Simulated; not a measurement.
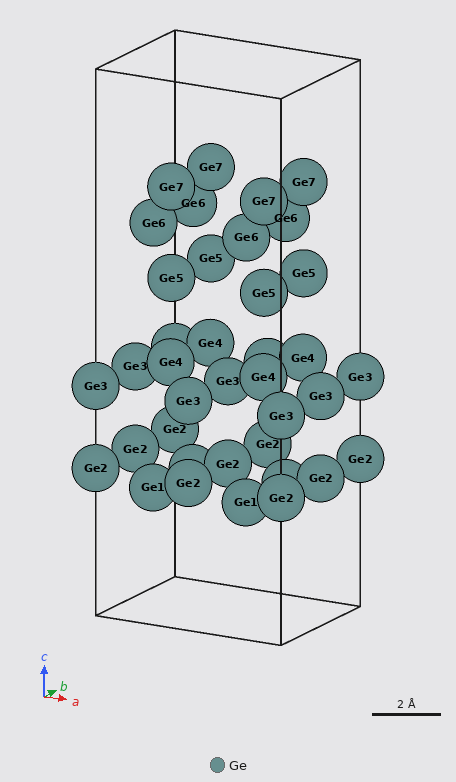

Fig. 1: The structure as given in the input (spheres-only view of the 2 × 2 repeat of the cell, with the vacuum cut short, seen slightly off an axis; atoms are numbered from 1 in the order of the input).

# Single-point calculation, with input and output: Ge

System: Ge (slab, 7 atoms in the cell).
Method: DFT, PBEsol, plane waves, PAW, no spin polarisation.

The structure derives from an entry of the Crystallography Open Database. Figures and captions count atoms from 1; the log counts them from 0 in places.

What the program printed
```
Engine: dft, x86_64-unknown-linux-gnu
Pseudopotentials: kind: paw
Pseudopotential: Ge, paw, valence charge 14, recommended cutoff 420 eV (normal), Ge.paw
Functional definition: PBEsol
  exchange = pbesol_x
  correlation = pbesol_c
Crystal: 7 atoms, lattice volume = 367.882 Å³
Basis set: ecut = 420 eV, 7265 PW (Γ), exchange–correlation on 54×54×360 points (8 copies of the dense FFT grid, shifted against one another)
Bands: 59, of which v1, the nominal top of the filled ones, is band 49 counted from 1 (48 counted from 0)
Symmetry: 2 space group operations
Space group: Cm (ITA 8), of the structure as read, at distance tolerance 7.2e-5 Å
k-points: 25 of 81 (time reversal used)
Non-local potential: Ge, projectors of the file, l = 0: 2, l = 1: 2, l = 2: 3, l = 3: 1
PAW form: soft (Blöchl's): semilocal exchange-correlation on the pseudo side does not see the compensation charge
PAW frozen core: Ge, regenerated for the run's functional, and the local potential with it (the file was generated under x = pbe(κ = 0.804, μ = 0.2195149727645171), c = pbe(β = 0.06672455060314922))
PAW one-centre angular grid: Ge, 590 points (default); XC on 64 Gauss nodes
Initial density: superposition of atomic densities (neutral atoms: chi_scale 0, normalization atom), corrected by the library's trained network
Initial wavefunctions: pseudopotential atomic-orbital guess
Functional: x = pbesol(κ = 0.804, μ = 0.12345679012345678), c = pbesol(β = 0.046)
SCF iter   1: F=—  HF=-29771.908806 eV  |F-HF|=—  |Δ(HF+E_count)|=         —  Δρ=2.65e-3  dr2=2.40e-1  ethr=1.77e-3  p=0.044 e·Å  D=2.16e-2 V/Å  ΔV_dip=-0.57 eV  dr2_dipole=1.15e-1  V_vac-E_F(+/−)=4.29/4.86 eV  ⟨swp⟩=9.0  Hψ=5747  notcnv=0
efield: sawtooth ramp at fractional position 0.9793 (placed from the atoms, in the widest stretch of the axis that holds none; the zero of the levels goes with the place), width 0.0400; the density the first Hamiltonian is built on has a dipole p = 0.044 e·Å; the dipole correction subtracts the counter field D = 2.16e-2 V/Å, which shifts the + side's vacuum level by -0.57 eV against the − side's; the planar-averaged density in the ramp window peaks in size at 1.3e-5 e/Å³
preconditioner: auto → LDOS  [metal: Δε(μ)=0.108 eV  Ē_g=21.858 eV  σ=0.100 eV  W_gap=0.49  n_scr=84 (ndim 8)  ℏωp=19.2 eV  f_vac=0.529  D(μ)=2.97/eV (n_scr^D=10)  β→1.0]
SCF iter   2: F=—  HF=-29771.898888 eV  |F-HF|=—  |Δ(HF+E_count)|=   9.92e-3  Δρ=1.57e-3  dr2=7.66e-2  ethr=2.45e-4  p=0.079 e·Å  D=3.89e-2 V/Å  ΔV_dip=-1.03 eV  dr2_dipole=3.11e-2  V_vac-E_F(+/−)=3.91/4.94 eV  ⟨swp⟩=5.5  Hψ=3459  notcnv=0  defer=20
iter 3 solved again at ethr=1.45e-6 eV; its pass at ethr=7.82e-5 eV (dr2=1.42e-3 eV) is discarded
SCF iter   3: F=—  HF=-29771.891869 eV  |F-HF|=—  |Δ(HF+E_count)|=   7.02e-3  Δρ=4.37e-4  dr2=1.68e-3  ethr=1.45e-6  p=0.067 e·Å  D=3.31e-2 V/Å  ΔV_dip=-0.87 eV  dr2_dipole=1.23e-5  V_vac-E_F(+/−)=4.04/4.92 eV  ⟨swp⟩=3.5  Hψ=6853  notcnv=0
SCF iter   4: F=—  HF=-29771.891478 eV  |F-HF|=—  |Δ(HF+E_count)|=   3.91e-4  Δρ=1.75e-4  dr2=1.43e-4  ethr=1.45e-6  p=0.068 e·Å  D=3.37e-2 V/Å  ΔV_dip=-0.89 eV  dr2_dipole=4.79e-6  V_vac-E_F(+/−)=4.03/4.92 eV  ⟨swp⟩=3.0  Hψ=3891  notcnv=0
SCF iter   5: F=—  HF=-29771.891478 eV  |F-HF|=—  |Δ(HF+E_count)|=   2.00e-7  Δρ=4.95e-5  dr2=2.73e-5  ethr=1.46e-7  p=0.069 e·Å  D=3.39e-2 V/Å  ΔV_dip=-0.90 eV  dr2_dipole=1.15e-5  V_vac-E_F(+/−)=4.03/4.92 eV  ⟨swp⟩=3.3  Hψ=3806  notcnv=0
SCF iter   6: F=—  HF=-29771.891384 eV  |F-HF|=—  |Δ(HF+E_count)|=   9.40e-5  Δρ=1.94e-5  dr2=5.91e-6  ethr=2.79e-8  p=0.069 e·Å  D=3.39e-2 V/Å  ΔV_dip=-0.89 eV  dr2_dipole=1.45e-6  V_vac-E_F(+/−)=4.03/4.92 eV  ⟨swp⟩=3.0  Hψ=3205  notcnv=0
SCF iter   7: F=—  HF=-29771.891384 eV  |F-HF|=—  |Δ(HF+E_count)|=   5.70e-7  Δρ=6.22e-6  dr2=3.39e-7  ethr=6.03e-9  p=0.069 e·Å  D=3.39e-2 V/Å  ΔV_dip=-0.89 eV  dr2_dipole=2.82e-8  V_vac-E_F(+/−)=4.03/4.92 eV  ⟨swp⟩=2.8  Hψ=2740  notcnv=0
SCF iter   8: F=-29771.891384 eV  HF=-29771.891384 eV  |F-HF|=3.98e-8  |Δ(HF+E_count)|=   1.32e-7  Δρ=2.77e-6  dr2=5.07e-8  ethr=3.46e-10  p=0.069 e·Å  D=3.39e-2 V/Å  ΔV_dip=-0.89 eV  dr2_dipole=1.51e-8  V_vac-E_F(+/−)=4.03/4.92 eV  ⟨swp⟩=3.4  Hψ=3786  notcnv=0
SCF 1 converged in 8 iterations: F = -29771.891384 eV  dr2 = 5.07e-8
  Residual-converged pass: ⟨swp⟩=3.4  Hψ=3156  notcnv=0  max |occ|·‖R‖ = 6.3e-6 eV (tolerance 6.7e-6 eV)  dr2=5.02e-8  dr2_onsite=1.98e-8  max |Δocc| = 1.1e-9
  greatest PAW one-centre occupation: 0.998 electrons in one spin orbital (limit 2), on the Ge atom at site 6 (counted from 0), in its partial waves of l = 2
```

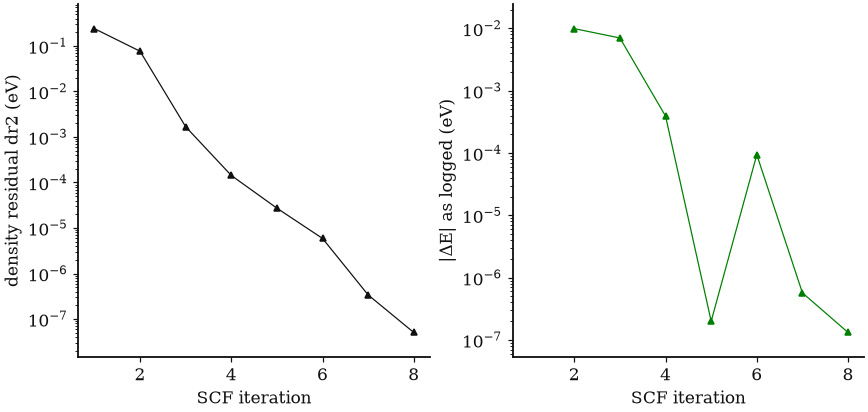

Fig. 2: Convergence of the self-consistent field: density residual dr2 and size of the energy change against the SCF iteration. The residual falls at every step.

```
SCF converged after 8 iterations
Free energy (F): -29771.891384 eV
Harris-Foulkes:  -29771.891384 eV  (|F-HF|=3.98e-8)
Internal energy: -29771.876248 eV  (E = F + TS)
E sigma→0 (E₀):  -29771.883816 eV
Entropy (-TS):   -0.015136 eV (-2.162 meV/atom)
Fermi energy:    1.044694 eV
Dipole field:    D = 0.033770 V/Å  (p = 0.068656 e·Å, saw-weighted, corrected)
Work function:   Φ+ = 4.0292 eV   Φ− = 4.9199 eV
Levels:          The Fermi level and band energies are counted from a zero that moves with the ramp; work functions are not
--- Per-component energies (eV) ---
  E_band       = -1765.032457
  E_kinetic    = 773.218675
  E_local      = -105603.029630  (includes V_loc(G=0)·N_el)
  E_nonlocal   = 2929.619763
  E_hartree    = 51377.002614
  E_xc         = -521.441182
  E_vxc        = -448.178879  (∫ρ·V_xc dr)
  E_paw        = -13841.768274  (= ΣΔE_a)
  E_vpaw       = -2170.941337  (= ΣTr[D̂ρ^β])
  E_aug_tail   = 0.002199  (compensation charges beyond the density's cutoff)
  E_efield     = 0.001159  (sawtooth field / dipole correction)
  E_vefield    = 0.302375  (∫n·V_field dr)
  E_ewald      = 35108.092874
  E_core_change = 6.425554  (= ΣΔE_core)
  E_smearing   = -0.015136  (= −TS)
  E_closure    = -0.000000  (closes the sum)
  Σ components = -29771.891384   (vs F -29771.891384, Δ=0.00e0)
--- Forces (eV/Å), atoms counted from 1 ---
  atom   1  Ge     0.00218127     0.00125936     0.02687599
  atom   2  Ge    -0.00049269    -0.00028445    -0.46256858
  atom   3  Ge    -0.00549031    -0.00316983     0.43129255
  atom   4  Ge     0.00609069     0.00351646     0.00440810
  atom   5  Ge    -0.00376363    -0.00217294     0.00032227
  atom   6  Ge     0.00386365     0.00223068     0.00521134
  atom   7  Ge    -0.00238861    -0.00137906    -0.00551655
  max |Σ_I F_I| component: 2.51e-5 eV/Å
--- Band table (eV; the first three rows and the last of 25) ---
  k-point 0: bands = ["-23.9802", "-23.9572", "-23.9571", "-23.9285", "-23.9285", "-23.8856", "-23.8855", "-23.8753", "-23.8715", "-23.8711", "-23.7163", "-23.7162", "-23.6993", "-23.6988", "-23.6986", "-23.6734", "-23.6732", "-23.6344", "-23.6343", "-23.6214", "-23.5690", "-23.4513", "-23.4511", "-23.4190", "-23.4188", "-23.2085", "-23.2084", "-23.1531", "-23.1493", "-23.1492", "-22.9724", "-22.9090", "-22.9088", "-22.8857", "-22.8855", "-11.4059", "-10.9146", "-9.8110", "-7.4605", "-4.9853", "-3.1430", "-0.9044", "-0.0775", "-0.0756", "0.2952", "0.3008", "0.4893", "1.0976", "1.0981", "1.5158", "1.8830", "2.2648", "3.3506", "3.3549", "3.8723", "3.8726", "4.6067", "4.6276", "4.6410"]
  k-point 1: bands = ["-23.9795", "-23.9559", "-23.9549", "-23.9268", "-23.9249", "-23.8864", "-23.8858", "-23.8753", "-23.8713", "-23.8709", "-23.7192", "-23.7164", "-23.7039", "-23.7008", "-23.6954", "-23.6771", "-23.6745", "-23.6384", "-23.6294", "-23.6146", "-23.5649", "-23.4602", "-23.4599", "-23.4157", "-23.4113", "-23.2101", "-23.2093", "-23.1586", "-23.1456", "-23.1411", "-22.9707", "-22.9166", "-22.9161", "-22.8818", "-22.8784", "-11.2733", "-10.7810", "-9.6775", "-7.3564", "-4.9943", "-3.3616", "-1.7420", "-1.2321", "-0.5095", "-0.3674", "0.0197", "0.4010", "0.8588", "1.4312", "1.5778", "2.6102", "2.7078", "3.2286", "3.2462", "3.7222", "4.3125", "4.3584", "4.8217", "4.9862"]
  k-point 2: bands = ["-23.9776", "-23.9528", "-23.9485", "-23.9227", "-23.9150", "-23.8891", "-23.8863", "-23.8756", "-23.8711", "-23.8698", "-23.7264", "-23.7165", "-23.7071", "-23.7046", "-23.6945", "-23.6861", "-23.6779", "-23.6454", "-23.6185", "-23.6074", "-23.5508", "-23.4757", "-23.4749", "-23.4147", "-23.3991", "-23.2130", "-23.2091", "-23.1637", "-23.1381", "-23.1329", "-22.9647", "-22.9286", "-22.9269", "-22.8797", "-22.8676", "-10.8840", "-10.3881", "-9.2862", "-7.0751", "-5.2157", "-4.3281", "-3.0359", "-2.3565", "-1.3515", "-0.9161", "-0.5190", "0.0460", "0.3562", "0.7291", "1.6096", "2.0339", "2.8919", "2.9340", "3.2870", "4.2948", "4.9692", "5.1972", "5.3851", "5.5537"]
  k-point 24: bands = ["-23.9737", "-23.9457", "-23.9308", "-23.9157", "-23.8978", "-23.8865", "-23.8842", "-23.8820", "-23.8712", "-23.8678", "-23.7431", "-23.7180", "-23.7167", "-23.7113", "-23.6941", "-23.6900", "-23.6827", "-23.6641", "-23.6094", "-23.5967", "-23.5138", "-23.4992", "-23.4804", "-23.4469", "-23.3754", "-23.2194", "-23.1917", "-23.1788", "-23.1334", "-23.1222", "-22.9457", "-22.9403", "-22.9335", "-22.9039", "-22.8466", "-9.3903", "-8.8804", "-8.0156", "-7.2528", "-6.9377", "-6.0469", "-5.6708", "-2.4600", "-2.3172", "-1.9489", "-1.7061", "-1.4584", "-0.9721", "0.7107", "1.5250", "1.7266", "2.0991", "3.0205", "3.4310", "4.1481", "4.6523", "5.1253", "5.6822", "6.2004"]
```

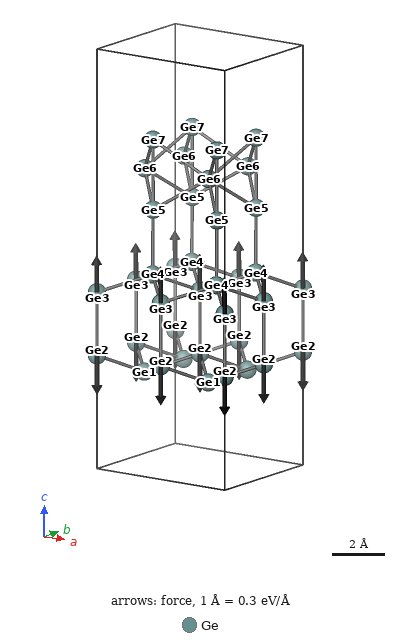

Fig. 3: Forces on the atoms as black arrows (ball-and-stick view of the 2 × 2 repeat of the cell, with the vacuum cut short, seen slightly off an axis; atoms are numbered from 1 in the order of the input); the smallest are left out. The largest act on Ge2 (0.46 eV/Å); Ge3 (0.43 eV/Å). The geometry is not a stationary point of this energy.

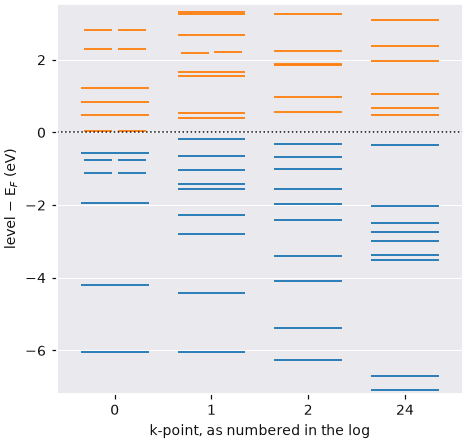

Fig. 4: Kohn–Sham levels near the Fermi level (dotted) at the few k-points that the log prints; levels within 0.02 eV of each other stand side by side. The system is metallic on the full mesh.

This output came from the following input.

The input
```yaml
crystal:
  lattice:
    - [4.013369413, 0.0, 0.0]
    - [-2.0066847065, 3.4756798664, 0.0]
    - [0.0, 0.0, 26.3730304083]
  atoms:
    - { symbol: Ge, position: [0.3333333333, 0.6666666666, 0.3222989496] }
    - { symbol: Ge, position: [0.0, 0.0, 0.3533619556] }
    - { symbol: Ge, position: [0.0, 0.0, 0.4465509735] }
    - { symbol: Ge, position: [0.666505677, 0.3332528385, 0.4771993266] }
    - { symbol: Ge, position: [0.6725156383, 0.3362578191, 0.5728422284] }
    - { symbol: Ge, position: [0.3384135517, 0.6692067759, 0.6225105151] }
    - { symbol: Ge, position: [-0.3284918496, 0.3357540752, 0.6763133344] }
basis:
  ecutwfc: 420
  precision: f64
kpoints:
  mp_grid: { grid: [9, 9, 1] }
hamiltonian:
  xc: pbesol
scf:
  occupations: { method: gaussian, width: 0.1 }
  eigensolver: { kind: davidson }
  algorithm: density_mixing
output:
  forces: true
  eigenvalues: true
efield:
  axis: 3
  dipole_correction: true
  ramp_width: 0.04
```

Launch command:
```bash
dft run input.yaml --threads 2 --pin off --max-ram 5120MiB --backend cpu --events-out ev --progress --plain --runs-dir out
```

Results in brief

```json
{"quantity": "outcome", "value": "converged"}
{"quantity": "electrons treated", "value": "98"}
{"quantity": "free energy", "value": "−29771.8914 eV"}
{"quantity": "Fermi energy", "value": "1.045 eV"}
{"quantity": "gap on the k-point mesh", "value": "none (metallic)"}
{"quantity": "largest force (length of the vector)", "value": "0.463 eV/Å"}
{"quantity": "hardware", "value": "2 threads of Intel Xeon (Granite Rapids), 32 GiB of memory available, shared host"}
{"quantity": "wall time", "value": "22 s (CPU time 44 s)"}
{"quantity": "peak memory", "value": "0.76 GiB"}
```

Notes

Settings chosen away from the usual ones: scf.eigensolver.kind set to davidson; basis.precision set to f64; scf.algorithm set to density_mixing.
